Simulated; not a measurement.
**Run report: LuRuSi, molecular dynamics (part 1 of 5)**

System: LuRuSi (disordered cell, 27 atoms in the cell).
Method: DFT PBE, scalar-relativistic, plane waves, PAW, no spin polarisation.

The structure derives from a Materials Project entry. It belongs to a series of runs on one base structure; here: quench, thermostat set-point from 2040 to 300 K. Figures and captions count atoms from 1; the log counts them from 0 in places.

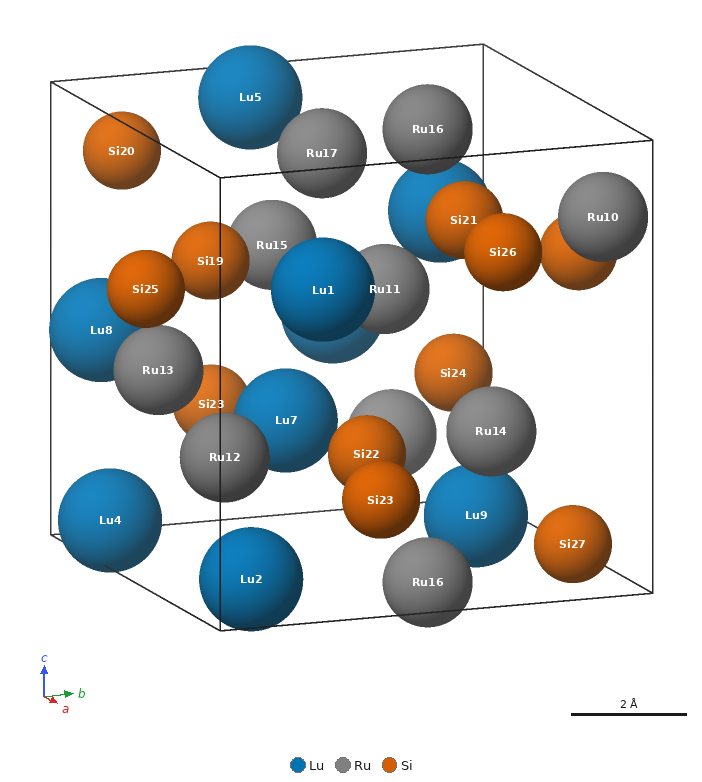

Fig. 1: The structure as given in the input (spheres-only view of the cell of the calculation, seen slightly off an axis; atoms are numbered from 1 in the order of the input).

Input file:
```yaml
crystal:
  lattice:
    - [8.1253515964, 0.0, 0.0]
    - [0.0, 8.1253515964, 0.0]
    - [0.0, 0.0, 8.1253515964]
  atoms:
    - { symbol: Lu, position: [0.7176742004, 0.3482120292, 0.6644913989] }
    - { symbol: Lu, position: [0.7299999029, 0.1772449932, 0.0420041598] }
    - { symbol: Lu, position: [0.3029306518, 0.7813938743, 0.7150371211] }
    - { symbol: Lu, position: [0.2555437438, 0.0369480883, 0.0828503746] }
    - { symbol: Lu, position: [0.1106104216, 0.4178770723, 0.9543059228] }
    - { symbol: Lu, position: [0.0309047195, 0.6396028968, 0.4466457793] }
    - { symbol: Lu, position: [0.4096074846, 0.3826071614, 0.3074563852] }
    - { symbol: Lu, position: [0.1055743404, 0.075262199, 0.4681772387] }
    - { symbol: Lu, position: [0.546689214, 0.7684726561, 0.0951767663] }
    - { symbol: Ru, position: [0.8833641861, 0.9306459919, 0.8117902806] }
    - { symbol: Ru, position: [0.4929824146, 0.57839314, 0.5991354634] }
    - { symbol: Ru, position: [0.8026384534, 0.0878145341, 0.3337776859] }
    - { symbol: Ru, position: [0.4972958471, 0.0540741804, 0.4646891057] }
    - { symbol: Ru, position: [0.7326045551, 0.731344828, 0.3229729526] }
    - { symbol: Ru, position: [0.1998211603, 0.4332243868, 0.6465347003] }
    - { symbol: Ru, position: [0.7886329087, 0.562110076, 0.0157142276] }
    - { symbol: Ru, position: [0.4836047904, 0.4376287453, 0.9084749887] }
    - { symbol: Ru, position: [0.1233244125, 0.7395348258, 0.1867273661] }
    - { symbol: Si, position: [0.3911067059, 0.2161515919, 0.6702210596] }
    - { symbol: Si, position: [0.065395169, 0.1389037122, 0.8505389352] }
    - { symbol: Si, position: [0.6705283698, 0.6935979026, 0.7791768555] }
    - { symbol: Si, position: [0.7203507475, 0.4489677202, 0.2932718639] }
    - { symbol: Si, position: [0.9810623541, 0.3792487538, 0.2541478812] }
    - { symbol: Si, position: [0.355703031, 0.7916725722, 0.367394893] }
    - { symbol: Si, position: [0.6298202638, 0.9731994936, 0.6786599153] }
    - { symbol: Si, position: [0.9688212482, 0.6661589709, 0.7739257732] }
    - { symbol: Si, position: [0.8619201528, 0.8693980357, 0.0900205883] }
basis:
  ecutwfc: 420
kpoints:
  mp_grid: { grid: [1, 1, 1] }
hamiltonian:
  xc: pbe
scf:
  occupations: { method: gaussian, width: 0.1 }
  convergence: { dr2_threshold: 1.0e-06 }
output:
  forces: true
  stress: true
  eigenvalues: true
md:
  timestep: 3.0
  n_steps: 240
  ensemble: nvt_langevin
  friction: 0.04
  temperature: 2040
  initial_velocities: maxwell_boltzmann
  seed: 617919
  temperature_schedule: [{ n_steps: 240, end_temperature: 300 }]
```

Launched with:
```bash
dft run input.yaml --threads 8 --pin off --max-ram 14336MiB --backend cpu --events-out ev --progress --plain --runs-dir out
```

Output:
```
Warning: md: disabling space-group detection — thermal motion breaks the input geometry's symmetry, so no spatial operation reduces the k-mesh or symmetrises the density; time reversal is kept, so that k and −k are solved as one point where they differ and the mesh holds both, and exact exchange and, on two spinor components, a DFT+U term hold to it where the run has them: on two components no moment then forms, and a state that bears one, which a typed moment (crystal.atoms[].spin; refused beside efield: under a hybrid functional) reaches, can lie lower, under hf by electronvolts; crystal.symmetry.detect: false (a key that needs symmetry detection or time reversal refuses this as the deck is read) with time_reversal: false beside it drops time reversal too
Warning: scf.convergence.dr2_threshold = 1e-6 eV is looser than this run's default, which is 1e-7 eV or tighter. The error in the forces grows as the threshold's square root, so leave the key out unless less accurate forces are enough
Warning: output.stress: scf.convergence.dr2_threshold = 1e-6 eV is looser than the 2.7e-9 eV advised for a printed stress (1e-10 eV for each atom of the cell: 27). What an SCF threshold leaves in a stress goes as its square root, and in the free energy as the threshold itself, and one threshold admits the most on a small cell: of the crystals measured, under no hybrid functional and no lock of the moments, on runs that ended without the residual-converged pass, on stresses that held no estimate of that error, the worst erred by over 100 MPa in a component at 1e-7 eV an atom and by under 5 at 1e-10. Set scf.convergence.dr2_threshold to 2.7e-9 eV or tighter. The threshold is an SCF's pass mark: one that does not reach it within its budget of iterations ends unconverged, or closes short of it on a stop that the run arms, and scf.convergence.dr2_threshold's page says what that costs each kind of run
Engine: dft, aarch64-unknown-linux-gnu
Pseudopotentials: kind: paw
Pseudopotential: Lu, paw, valence charge 25, recommended cutoff 420 eV (normal), Lu.paw
Pseudopotential: Ru, paw, valence charge 16, recommended cutoff 420 eV (normal), Ru.paw
Pseudopotential: Si, paw, valence charge 4, recommended cutoff 420 eV (normal), Si.paw
Functional definition: PBE
  parameter kappa = 0.804
  parameter beta = 0.06672455060314922
  exchange = pbe_x(kappa = kappa, mu = beta*pi^2/3)
  correlation = pbe_c(beta = beta)
Crystal: 27 atoms, lattice volume = 536.447 Å³
Basis set: ecut = 420 eV, 10443 PW (Γ), exchange–correlation on 120×120×120 points (8 copies of the dense FFT grid, shifted against one another)
Bands: 243, of which v1, the nominal top of the filled ones, is band 203 counted from 1 (202 counted from 0)
Symmetry: 1 space group operations
k-points: 1
Non-local potential: Lu, projectors of the file, l = 0: 3, l = 1: 2, l = 2: 2, l = 3: 3
Non-local potential: Ru, projectors of the file, l = 0: 3, l = 1: 2, l = 2: 2, l = 3: 1
Non-local potential: Si, projectors of the file, l = 0: 2, l = 1: 2, l = 2: 2
PAW form: soft (Blöchl's): semilocal exchange-correlation on the pseudo side does not see the compensation charge
PAW one-centre angular grid: Lu, 590 points (default); XC on 64 Gauss nodes
PAW one-centre angular grid: Ru, 590 points (default); XC on 64 Gauss nodes
PAW one-centre angular grid: Si, 110 points (default); XC on 64 Gauss nodes
Initial density: superposition of atomic densities (neutral atoms: chi_scale 0, normalization atom), corrected by the library's trained network
Initial wavefunctions: pseudopotential atomic-orbital guess
Functional: x = pbe(κ = 0.804, μ = 0.2195149727645171), c = pbe(β = 0.06672455060314922)
SCF iter   1: F=—  HF=-191225.087609 eV  |F-HF|=—  |Δ(HF+E_count)|=         —  Δρ=1.35e-2  dr2=1.42e0  ethr=1.77e-3  ⟨swp⟩=7.0  Hψ=1162  notcnv=0  defer=5
preconditioner: auto → Resta (q_TF=auto, 2.603 Å⁻¹)  ε∞=9.0  [insulator: Δε(μ)=0.249 eV  Ē_g=10.040 eV  σ=0.100 eV  W_gap=0.67  n_scr=170 (ndim 8)  ℏωp=28.5 eV  f_vac=0.000  D(μ)=17.67/eV (n_scr^D=122)  ε∞_Penn≈9.0]
SCF iter   2: F=—  HF=-191224.928614 eV  |F-HF|=—  |Δ(HF+E_count)|=   1.59e-1  Δρ=6.99e-3  dr2=3.61e-1  ethr=3.51e-4  ⟨swp⟩=2.0  Hψ=451  notcnv=0  defer=6
SCF iter   3: F=—  HF=-191224.894219 eV  |F-HF|=—  |Δ(HF+E_count)|=   3.44e-2  Δρ=1.59e-3  dr2=1.20e-2  ethr=8.91e-5  ⟨swp⟩=2.0  Hψ=336  notcnv=0  defer=6
SCF iter   4: F=—  HF=-191224.890751 eV  |F-HF|=—  |Δ(HF+E_count)|=   3.47e-3  Δρ=1.23e-3  dr2=7.11e-3  ethr=2.95e-6  ⟨swp⟩=4.0  Hψ=509  notcnv=0  defer=6
SCF iter   5: F=—  HF=-191224.886773 eV  |F-HF|=—  |Δ(HF+E_count)|=   3.98e-3  Δρ=4.54e-4  dr2=1.33e-3  ethr=1.76e-6  ⟨swp⟩=3.0  Hψ=575  notcnv=0  defer=31
SCF iter   6: F=—  HF=-191224.886494 eV  |F-HF|=—  |Δ(HF+E_count)|=   2.79e-4  Δρ=2.07e-4  dr2=2.53e-4  ethr=3.28e-7  ⟨swp⟩=3.0  Hψ=528  notcnv=0  defer=31
SCF iter   7: F=—  HF=-191224.888054 eV  |F-HF|=—  |Δ(HF+E_count)|=   1.56e-3  Δρ=9.75e-5  dr2=5.23e-5  ethr=6.24e-8  ⟨swp⟩=3.0  Hψ=478  notcnv=0  defer=31
SCF iter   8: F=—  HF=-191224.888045 eV  |F-HF|=—  |Δ(HF+E_count)|=   8.36e-6  Δρ=2.99e-5  dr2=7.00e-6  ethr=1.29e-8  ⟨swp⟩=3.0  Hψ=523  notcnv=0  defer=31
SCF iter   9: F=—  HF=-191224.888046 eV  |F-HF|=—  |Δ(HF+E_count)|=   4.17e-7  Δρ=1.24e-5  dr2=9.42e-7  ethr=2.47e-10  ⟨swp⟩=13.0  Hψ=2080  notcnv=0
SCF iter  10: F=-191224.888045 eV  HF=-191224.888045 eV  |F-HF|=5.70e-7  |Δ(HF+E_count)|=   2.95e-7  Δρ=7.65e-6  dr2=2.93e-7  ethr=2.33e-10  ⟨swp⟩=7.0  Hψ=1126  notcnv=0
SCF 1 converged in 10 iterations: F = -191224.888045 eV  dr2 = 2.93e-7
  greatest PAW one-centre occupation: 0.999 electrons in one spin orbital (limit 2), on the Ru atom at site 17 (counted from 0), in its partial waves of l = 0
md step     0: t =     0.00 fs  T =  1964.4 K (target 2040.0 K)  F+E_penalty+E_count = -191224.88804483 eV  E_kin = 6.855950 eV  P_inst = 1.7213 GPa  (10 SCF iters)
Initial density: handed on by an earlier stage of this run
Initial wavefunctions: those handed on with the density
iter 1 solved again at ethr=3.10e-5 eV; its pass at ethr=3.10e-3 eV (dr2=1.26e-1 eV) is discarded
SCF iter   1: F=—  HF=-191224.769803 eV  |F-HF|=—  |Δ(HF+E_count)|=         —  Δρ=3.99e-3  dr2=1.23e-1  ethr=3.10e-5  ⟨swp⟩=3.0  Hψ=1314  notcnv=0
preconditioner: auto → Resta (q_TF=auto, 2.603 Å⁻¹)  ε∞=9.0  [insulator: Δε(μ)=0.212 eV  Ē_g=10.044 eV  σ=0.100 eV  W_gap=0.69  n_scr=170 (ndim 8)  ℏωp=28.5 eV  f_vac=0.000  D(μ)=18.41/eV (n_scr^D=146)  ε∞_Penn≈9.0]
SCF iter   2: F=—  HF=-191224.751152 eV  |F-HF|=—  |Δ(HF+E_count)|=   1.87e-2  Δρ=2.12e-3  dr2=3.22e-2  ethr=3.03e-5  ⟨swp⟩=1.0  Hψ=243  notcnv=0
SCF iter   3: F=—  HF=-191224.748743 eV  |F-HF|=—  |Δ(HF+E_count)|=   2.41e-3  Δρ=8.61e-4  dr2=3.54e-3  ethr=7.95e-6  ⟨swp⟩=2.0  Hψ=428  notcnv=0
SCF iter   4: F=—  HF=-191224.748417 eV  |F-HF|=—  |Δ(HF+E_count)|=   3.26e-4  Δρ=3.77e-4  dr2=5.78e-4  ethr=8.75e-7  ⟨swp⟩=3.0  Hψ=566  notcnv=0
SCF iter   5: F=—  HF=-191224.749751 eV  |F-HF|=—  |Δ(HF+E_count)|=   1.33e-3  Δρ=2.53e-4  dr2=3.67e-4  ethr=1.43e-7  ⟨swp⟩=4.0  Hψ=581  notcnv=0
SCF iter   6: F=—  HF=-191224.749542 eV  |F-HF|=—  |Δ(HF+E_count)|=   2.10e-4  Δρ=1.06e-4  dr2=6.23e-5  ethr=9.07e-8  ⟨swp⟩=3.0  Hψ=435  notcnv=0
SCF iter   7: F=—  HF=-191224.749536 eV  |F-HF|=—  |Δ(HF+E_count)|=   5.99e-6  Δρ=3.88e-5  dr2=8.13e-6  ethr=1.54e-8  ⟨swp⟩=3.0  Hψ=458  notcnv=0
SCF iter   8: F=—  HF=-191224.749530 eV  |F-HF|=—  |Δ(HF+E_count)|=   5.17e-6  Δρ=2.04e-5  dr2=3.57e-6  ethr=2.01e-9  ⟨swp⟩=3.0  Hψ=554  notcnv=0
SCF iter   9: F=-191224.749530 eV  HF=-191224.749530 eV  |F-HF|=8.18e-8  |Δ(HF+E_count)|=   6.74e-7  Δρ=5.94e-6  dr2=1.99e-7  ethr=2.47e-10  ⟨swp⟩=11.0  Hψ=1705  notcnv=0
SCF 2 converged in 9 iterations: F = -191224.749530 eV  dr2 = 1.99e-7
[... from here on the iterations of each SCF are left out, up to the last one ...]
md step     1: t =     3.00 fs  T =  1794.1 K (target 2036.4 K)  F+E_penalty+E_count = -191224.74952959 eV  E_kin = 6.261398 eV  P_inst = 1.5647 GPa  (9 SCF iters)
[... from here on the SCF iterations and repeated set-up lines of each step are left out, up to the last step ...]
SCF 3 converged in 9 iterations: F = -191224.668035 eV  dr2 = 1.08e-7
md step     2: t =     6.00 fs  T =  1748.0 K (target 2029.1 K)  F+E_penalty+E_count = -191224.66803481 eV  E_kin = 6.100582 eV  P_inst = 1.4661 GPa  (9 SCF iters)
SCF 4 converged in 9 iterations: F = -191224.690688 eV  dr2 = 9.47e-8
md step     3: t =     9.00 fs  T =  1837.3 K (target 2021.9 K)  F+E_penalty+E_count = -191224.69068756 eV  E_kin = 6.412166 eV  P_inst = 1.3761 GPa  (9 SCF iters)
SCF 5 converged in 9 iterations: F = -191224.824944 eV  dr2 = 8.92e-8
md step     4: t =    12.00 fs  T =  1984.9 K (target 2014.6 K)  F+E_penalty+E_count = -191224.82494433 eV  E_kin = 6.927415 eV  P_inst = 1.2845 GPa  (9 SCF iters)
SCF 6 converged in 8 iterations: F = -191225.076234 eV  dr2 = 6.45e-8
md step     5: t =    15.00 fs  T =  1829.7 K (target 2007.4 K)  F+E_penalty+E_count = -191225.07623438 eV  E_kin = 6.385642 eV  P_inst = 0.9572 GPa  (8 SCF iters)
SCF 7 converged in 8 iterations: F = -191225.352591 eV  dr2 = 5.82e-8
md step     6: t =    18.00 fs  T =  2053.5 K (target 2000.1 K)  F+E_penalty+E_count = -191225.35259139 eV  E_kin = 7.166736 eV  P_inst = 0.9163 GPa  (8 SCF iters)
SCF 8 converged in 7 iterations: F = -191225.604078 eV  dr2 = 3.87e-7
md step     7: t =    21.00 fs  T =  2197.1 K (target 1992.9 K)  F+E_penalty+E_count = -191225.60407802 eV  E_kin = 7.667854 eV  P_inst = 0.7991 GPa  (7 SCF iters)
SCF 9 converged in 7 iterations: F = -191225.812867 eV  dr2 = 6.10e-7
md step     8: t =    24.00 fs  T =  1912.4 K (target 1985.6 K)  F+E_penalty+E_count = -191225.81286668 eV  E_kin = 6.674202 eV  P_inst = 0.3805 GPa  (7 SCF iters)
SCF 10 converged in 7 iterations: F = -191225.981814 eV  dr2 = 5.52e-7
md step     9: t =    27.00 fs  T =  1924.7 K (target 1978.4 K)  F+E_penalty+E_count = -191225.98181437 eV  E_kin = 6.717236 eV  P_inst = 0.1679 GPa  (7 SCF iters)
SCF 11 converged in 9 iterations: F = -191226.146631 eV  dr2 = 1.15e-7
md step    10: t =    30.00 fs  T =  1720.2 K (target 1971.1 K)  F+E_penalty+E_count = -191226.14663126 eV  E_kin = 6.003558 eV  P_inst = -0.2410 GPa  (9 SCF iters)
SCF 12 converged in 7 iterations: F = -191226.299528 eV  dr2 = 3.55e-7
md step    11: t =    33.00 fs  T =  1726.2 K (target 1963.9 K)  F+E_penalty+E_count = -191226.29952782 eV  E_kin = 6.024544 eV  P_inst = -0.4458 GPa  (7 SCF iters)
SCF 13 converged in 8 iterations: F = -191226.476155 eV  dr2 = 4.55e-7
md step    12: t =    36.00 fs  T =  1779.7 K (target 1956.6 K)  F+E_penalty+E_count = -191226.47615484 eV  E_kin = 6.211226 eV  P_inst = -0.5737 GPa  (8 SCF iters)
SCF 14 converged in 8 iterations: F = -191226.689338 eV  dr2 = 4.61e-7
md step    13: t =    39.00 fs  T =  2016.9 K (target 1949.4 K)  F+E_penalty+E_count = -191226.68933765 eV  E_kin = 7.039182 eV  P_inst = -0.5972 GPa  (8 SCF iters)
SCF 15 converged in 8 iterations: F = -191226.829825 eV  dr2 = 3.66e-7
md step    14: t =    42.00 fs  T =  1879.4 K (target 1942.1 K)  F+E_penalty+E_count = -191226.82982497 eV  E_kin = 6.559300 eV  P_inst = -0.7983 GPa  (8 SCF iters)
SCF 16 converged in 8 iterations: F = -191226.907559 eV  dr2 = 2.26e-7
md step    15: t =    45.00 fs  T =  1893.1 K (target 1934.9 K)  F+E_penalty+E_count = -191226.90755880 eV  E_kin = 6.606995 eV  P_inst = -0.8304 GPa  (8 SCF iters)
SCF 17 converged in 8 iterations: F = -191226.993306 eV  dr2 = 3.74e-7
md step    16: t =    48.00 fs  T =  1999.8 K (target 1927.6 K)  F+E_penalty+E_count = -191226.99330558 eV  E_kin = 6.979381 eV  P_inst = -0.8170 GPa  (8 SCF iters)
SCF 18 converged in 8 iterations: F = -191227.066405 eV  dr2 = 3.37e-7
md step    17: t =    51.00 fs  T =  1793.4 K (target 1920.4 K)  F+E_penalty+E_count = -191227.06640514 eV  E_kin = 6.258958 eV  P_inst = -0.9756 GPa  (8 SCF iters)
SCF 19 converged in 8 iterations: F = -191227.132586 eV  dr2 = 4.65e-7
md step    18: t =    54.00 fs  T =  1868.9 K (target 1913.1 K)  F+E_penalty+E_count = -191227.13258585 eV  E_kin = 6.522641 eV  P_inst = -0.9023 GPa  (8 SCF iters)
SCF 20 converged in 8 iterations: F = -191227.168214 eV  dr2 = 3.76e-7
md step    19: t =    57.00 fs  T =  1951.4 K (target 1905.9 K)  F+E_penalty+E_count = -191227.16821422 eV  E_kin = 6.810422 eV  P_inst = -0.7714 GPa  (8 SCF iters)
SCF 21 converged in 10 iterations: F = -191227.179845 eV  dr2 = 2.03e-7
md step    20: t =    60.00 fs  T =  2029.0 K (target 1898.6 K)  F+E_penalty+E_count = -191227.17984467 eV  E_kin = 7.081370 eV  P_inst = -0.6196 GPa  (10 SCF iters)
SCF 22 converged in 9 iterations: F = -191227.214965 eV  dr2 = 3.82e-7
md step    21: t =    63.00 fs  T =  1753.7 K (target 1891.4 K)  F+E_penalty+E_count = -191227.21496453 eV  E_kin = 6.120358 eV  P_inst = -0.7566 GPa  (9 SCF iters)
SCF 23 converged in 8 iterations: F = -191227.261731 eV  dr2 = 5.13e-7
md step    22: t =    66.00 fs  T =  1648.9 K (target 1884.1 K)  F+E_penalty+E_count = -191227.26173069 eV  E_kin = 5.754543 eV  P_inst = -0.7910 GPa  (8 SCF iters)
SCF 24 converged in 8 iterations: F = -191227.346490 eV  dr2 = 2.14e-7
md step    23: t =    69.00 fs  T =  2081.8 K (target 1876.9 K)  F+E_penalty+E_count = -191227.34649005 eV  E_kin = 7.265575 eV  P_inst = -0.4839 GPa  (8 SCF iters)
SCF 25 converged in 8 iterations: F = -191227.477224 eV  dr2 = 5.12e-7
md step    24: t =    72.00 fs  T =  2074.9 K (target 1869.6 K)  F+E_penalty+E_count = -191227.47722363 eV  E_kin = 7.241513 eV  P_inst = -0.5791 GPa  (8 SCF iters)
SCF 26 converged in 8 iterations: F = -191227.630466 eV  dr2 = 4.37e-7
md step    25: t =    75.00 fs  T =  1878.2 K (target 1862.4 K)  F+E_penalty+E_count = -191227.63046587 eV  E_kin = 6.555033 eV  P_inst = -0.9056 GPa  (8 SCF iters)
SCF 27 converged in 8 iterations: F = -191227.882450 eV  dr2 = 2.86e-7
md step    26: t =    78.00 fs  T =  2038.0 K (target 1855.1 K)  F+E_penalty+E_count = -191227.88245009 eV  E_kin = 7.112488 eV  P_inst = -1.0818 GPa  (8 SCF iters)
SCF 28 converged in 8 iterations: F = -191228.147147 eV  dr2 = 5.48e-7
md step    27: t =    81.00 fs  T =  2241.9 K (target 1847.9 K)  F+E_penalty+E_count = -191228.14714703 eV  E_kin = 7.824331 eV  P_inst = -1.2528 GPa  (8 SCF iters)
SCF 29 converged in 8 iterations: F = -191228.260571 eV  dr2 = 1.58e-7
md step    28: t =    84.00 fs  T =  2316.9 K (target 1840.6 K)  F+E_penalty+E_count = -191228.26057077 eV  E_kin = 8.085995 eV  P_inst = -1.4287 GPa  (8 SCF iters)
SCF 30 converged in 8 iterations: F = -191228.311135 eV  dr2 = 2.65e-7
md step    29: t =    87.00 fs  T =  1797.0 K (target 1833.4 K)  F+E_penalty+E_count = -191228.31113499 eV  E_kin = 6.271702 eV  P_inst = -1.9753 GPa  (8 SCF iters)
SCF 31 converged in 9 iterations: F = -191228.379732 eV  dr2 = 5.44e-7
md step    30: t =    90.00 fs  T =  1651.9 K (target 1826.1 K)  F+E_penalty+E_count = -191228.37973186 eV  E_kin = 5.765049 eV  P_inst = -2.2468 GPa  (9 SCF iters)
SCF 32 converged in 8 iterations: F = -191228.452512 eV  dr2 = 3.44e-7
md step    31: t =    93.00 fs  T =  1762.1 K (target 1818.9 K)  F+E_penalty+E_count = -191228.45251244 eV  E_kin = 6.149880 eV  P_inst = -2.3567 GPa  (8 SCF iters)
SCF 33 converged in 8 iterations: F = -191228.506234 eV  dr2 = 2.67e-7
md step    32: t =    96.00 fs  T =  1543.9 K (target 1811.6 K)  F+E_penalty+E_count = -191228.50623357 eV  E_kin = 5.388373 eV  P_inst = -2.6845 GPa  (8 SCF iters)
SCF 34 converged in 8 iterations: F = -191228.515833 eV  dr2 = 2.20e-7
```

Timing: the PBE dynamics run behind this (27 atoms in its input) took 11 min (wall time) on 8 threads of Arm Neoverse V1, with a peak memory of 0.93 GiB. The host was shared, and the program was a development build.
